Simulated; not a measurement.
# FH₂NO₂W: inputs that go wrong

3 inputs were typed for FH₂NO₂W. Each is run as it stands; the log then has to tell whether the result can be used.

Computed with an electronic-structure code, Gaussian basis. Level: the settings change from run to run.

### Step 1. The geometry

The geometry comes from an earlier relaxation with PBE0-D4 in a triple-zeta def2 set; it is a stationary point, not always the lowest conformer. W takes a core potential in def2 sets; no spin-orbit term is included.

SMILES `[NH2][W](=[O])(=[O])[F]`, 7 atoms, charge 0, spin multiplicity 1.

Atoms are counted from 1 here; the program's logs count them from 0.

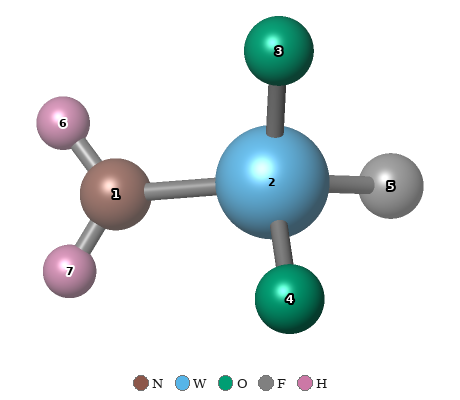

The geometry (nitrogen brown, tungsten blue, oxygen teal, fluorine grey, hydrogen pink); atoms are numbered from 1 in the order of the file.

Coordinates:

```xyz
7

N    -0.79146    0.77757    0.42538
W     0.51088   -0.45829   -0.27972
O     1.21125   -1.28016    1.03702
O    -0.30989   -1.55411   -1.29228
F     1.83188    0.43377   -1.24723
H    -0.77214    1.12235    1.37400
H    -1.68051    0.95887   -0.01717
```

### Step 2. Try 1

File in.yaml:

```yaml
crystal:
  periodic: [false, false, false]
  atoms:
    - {symbol: N, position_ang: [-0.791459, 0.777566, 0.425375]}
    - {symbol: W, position_ang: [0.510877, -0.458290, -0.279717]}
    - {symbol: O, position_ang: [1.211248, -1.280158, 1.037016]}
    - {symbol: O, position_ang: [-0.309894, -1.554113, -1.292277]}
    - {symbol: F, position_ang: [1.831877, 0.433774, -1.247227]}
    - {symbol: H, position_ang: [-0.772142, 1.122346, 1.373997]}
    - {symbol: H, position_ang: [-1.680508, 0.958874, -0.017167]}
basis:
  gaussian: {orbitals: def2-SVP, final_grid: {core_spheres: 1, valence_spheres: 1, degree: 5}}
hamiltonian: {xc: {name: PBE}}
accuracy: high
output: {forces: true}
```

Started as:

```sh
dft run in.yaml --threads 4 --pin off --events-out ev --progress --plain --max-ram 10444MiB
```

The program printed:

```text
Functional definition: PBE
  name "PBE"
  cite "Perdew, Burke & Ernzerhof, Phys. Rev. Lett. 77, 3865 (1996) doi:10.1103/PhysRevLett.77.3865"
  parent pbe
  parameter kappa = 0.804
  parameter beta = 0.06672455060314922
  exchange = pbe_x(kappa = kappa, mu = beta*pi^2/3)
  correlation = pbe_c(beta = beta)
2198 factors; integrals over basis functions are off by at most 3.1e-9 eV
mean field evaluation 1: about -10128.0033 eV, gradient 1.1e2 eV
mean field evaluation 2: about -9828.4754 eV, gradient 3.3e2 eV
mean field evaluation 4: about -10149.0646 eV, gradient 3.3e1 eV
mean field evaluation 8: about -10151.1847 eV, gradient 6.2e-1 eV
mean field evaluation 16: about -10137.2479 eV, gradient 1.9e-1 eV
mean field -10137.24793521 eV, -372.5369903454 hartree, gradient 8.4e-8 eV, S^2 0.000000; 0 other end points of the search recorded, 0 dependent functions left out
the calculation of the forces begins
reference -10137.24793781 eV, -372.5369904410 hartree; 24, 24 occupied and 74, 74 virtual orbitals, 2198 factors
Total energy: -10137.24793781 eV, -372.5369904410 hartree
Atom 0 at    -0.791459     0.777566     0.425375 Å, force     1.633895    -7.654464    -0.166004 eV/Å
Atom 1 at     0.510877    -0.458290    -0.279717 Å, force    13.882219    13.982900   -10.697922 eV/Å
Atom 2 at     1.211248    -1.280158     1.037016 Å, force   -11.090311     2.834051   -12.986668 eV/Å
Atom 3 at    -0.309894    -1.554113    -1.292277 Å, force     6.944301     6.072413    14.632278 eV/Å
Atom 4 at     1.831877     0.433774    -1.247227 Å, force   -18.447515   -11.692978    13.422923 eV/Å
Atom 5 at    -0.772142     1.122346     1.373997 Å, force     0.443312    -2.327846    -6.843011 eV/Å
Atom 6 at    -1.680508     0.958874    -0.017167 Å, force     6.634098    -1.214075     2.638403 eV/Å
Dipole moment:    -0.510091     0.714063     0.249140 e Å
```

Run time: 1.4 s. Hardware: 4 threads of Intel Xeon Platinum 8488C, shared host; peak memory 0.25 GiB.

What is wrong: The run converged, but a converged run isn't a right one. The integration grid is far too coarse. Its energy carries the error of the grid. Cure: drop final_grid and take the default grid.

### Step 3. Try 2

File in.yaml:

```yaml
crystal:
  periodic: [false, false, false]
  atoms:
    - {symbol: N, position_ang: [-1.856700, 2.018673, 0.437180]}
    - {symbol: W, position_ang: [0.493515, -0.718791, -1.221974]}
    - {symbol: O, position_ang: [2.436690, -2.060331, 2.424999]}
    - {symbol: O, position_ang: [-0.843158, -3.842323, -3.217752]}
    - {symbol: F, position_ang: [4.596734, 0.842578, -2.875608]}
    - {symbol: H, position_ang: [-1.353596, 2.129972, 3.171051]}
    - {symbol: H, position_ang: [-3.927063, 2.646672, 0.506726]}
basis:
  gaussian: {orbitals: def2-mTZVP}
hamiltonian: {xc: {name: BHLYP}, dispersion: d4}
output: {forces: true}
```

Launched as before.

The program printed (excerpt; [...] marks lines left out):

```text
Functional definition: BHLYP
  name "BHLYP"
  cite "Becke, J. Chem. Phys. 98, 1372 (1993) doi:10.1063/1.464304"
  cite "Becke, Phys. Rev. A 38, 3098 (1988) doi:10.1103/PhysRevA.38.3098"
  cite "Lee, Yang & Parr, Phys. Rev. B 37, 785 (1988) doi:10.1103/PhysRevB.37.785"
[...]
1203 factors; integrals over basis functions are off by at most 3.0e-4 eV
[...]
mean field -10114.97449627 eV, -371.7184565618 hartree, gradient 2.8e-8 eV, S^2 0.000000; 6 other end points of the search recorded, 0 dependent functions left out
[...]
reference -10114.97475767 eV, -371.7184661681 hartree; 24, 24 occupied and 104, 104 virtual orbitals, 1203 factors
Total energy: -10115.05675705 eV, -371.7214795897 hartree
Atom 0 at    -1.856700     2.018673     0.437180 Å, force    -2.794313     0.798352     0.672613 eV/Å
Atom 1 at     0.493515    -0.718791    -1.221974 Å, force     0.034267     0.144880    -0.120155 eV/Å
Atom 2 at     2.436690    -2.060331     2.424999 Å, force    -0.018227     0.020306    -0.049676 eV/Å
Atom 3 at    -0.843158    -3.842323    -3.217752 Å, force     0.105442     0.272817     0.178630 eV/Å
Atom 4 at     4.596734     0.842578    -2.875608 Å, force    -0.403213    -0.153678     0.183620 eV/Å
Atom 5 at    -1.353596     2.129972     3.171051 Å, force    -0.107803    -0.050421    -0.729479 eV/Å
Atom 6 at    -3.927063     2.646672     0.506726 Å, force     3.183848    -1.032257    -0.135552 eV/Å
Dipole moment:    -1.872190    -0.565045     1.068644 e Å
```

Wall time 21 s (4 threads of Intel Xeon Platinum 8488C, shared host); peak memory 0.3 GiB.

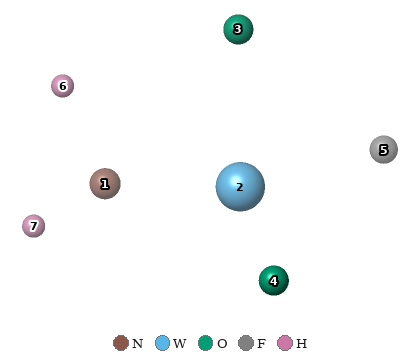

The geometry of this input.

Diagnosis: The run converged, but a converged run isn't a right one. The geometry is stretched to more than twice its size. The shortest distance is 2.16 Å (N1–H7), against 1.01 Å in the relaxed molecule. Its coordinates are also moved off the relaxed structure. Its energy is no property of the relaxed molecule. Fix: use the relaxed coordinates.

### Step 4. Try 3

File in.yaml:

```yaml
crystal:
  periodic: [true, true, true]
  atoms:
    - {symbol: N, position_ang: [-0.791459, 0.777566, 0.425375]}
    - {symbol: W, position_ang: [0.510877, -0.458290, -0.279717]}
    - {symbol: O, position_ang: [1.211248, -1.280158, 1.037016]}
    - {symbol: O, position_ang: [-0.309894, -1.554113, -1.292277]}
    - {symbol: F, position_ang: [1.831877, 0.433774, -1.247227]}
    - {symbol: H, position_ang: [-0.772142, 1.122346, 1.373997]}
    - {symbol: H, position_ang: [-1.680508, 0.958874, -0.017167]}
basis:
  gaussian: {orbitals: def2-TZVPP, final_grid: {core_spheres: 8, valence_spheres: 7, degree: 23}}
hamiltonian: {xc: {name: r2SCANh}}
scf: {lower_state_search: off}
output: {forces: true}
```

Same command.

The program printed:

```text
Error: YAML parse error: error: line 2 column 3: crystal: missing field `lattice` (a structure is typed as `lattice` and `atoms`, a molecule's as `atoms` in Å alone, or read from a run's directory, `checkpoint`)
 --> <input>:2:3
  |
1 | crystal:
2 |   periodic: [true, true, true]
  |   ^ crystal: missing field `lattice` (a structure is typed as `lattice` and `atoms`, a molecule's as `atoms` in Å alone, or read from a run's directory, `checkpoint`)
3 |   atoms:
4 |     - {symbol: N, position_ang: [-0.791459, 0.777566, 0.425375]}
  |
```

It took 0.05 s on 4 threads of Intel Xeon Platinum 8488C, shared host.

Diagnosis: The program refused the input. The molecule is marked periodic without a cell. To mend it, set periodic to false, or give a lattice.

### Step 5. How the tries ended

```
try               level      ended                                                  cause    time
  1        PBE/def2-SVP  converged                 the integration grid is far too coarse   1.4 s
  2    BHLYP/def2-mTZVP  converged  the geometry is stretched to more than twice its size    21 s
  3  r2SCANh/def2-TZVPP    refused         the molecule is marked periodic without a cell  0.05 s
```

**Reading.** 2 converged, 1 refused. A refusal costs next to no computing time. The dangerous case is the input that converges on a wrong geometry, charge, spin, basis or grid: often only a look at the input shows it.
